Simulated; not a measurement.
# SrO: infrared lines

SrO, hexagonal, space group P6₃/mmc (No. 194), with a = 3.478 Å and c = 6.086 Å. Zone-centre modes computed with LDA by linear response, at the computed lattice constants. Each line is drawn with a width of 8 cm⁻¹, chosen for the plot; the lines are those of transverse modes, and the longitudinal ones of polar modes lie higher.

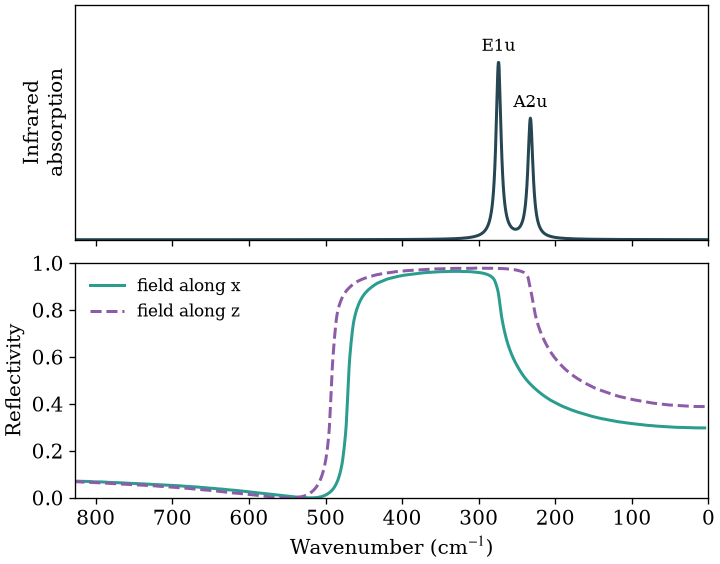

The primitive cell has four atoms, so there are 9 optical modes at the zone centre; they fall on six frequencies. In the infrared spectrum the E1u mode at 274.1 cm⁻¹ is the strongest. With the field along x more than 80 % of the light is reflected from about 270 to 460 cm⁻¹: the reststrahlen band. The reflectivity treats each mode as an oscillator whose damping is assumed to be 2 % of its frequency.

```
frequency (cm⁻¹)  modes  infrared (strongest = 100)
           123.8      2                           0
           214.0      2                           0
           232.5      1                          68
           245.0      1                           0
           274.1      2                         100
           485.4      1                           0
```

This is not the usual form of SrO, which has the space group Fm3̄m.

Run time: 67 s on 2 threads of Arm Neoverse V2, shared host (DFPT phonons, LDA, SrO, 4 atoms, k-mesh 9×9×4, cutoff 420 eV).
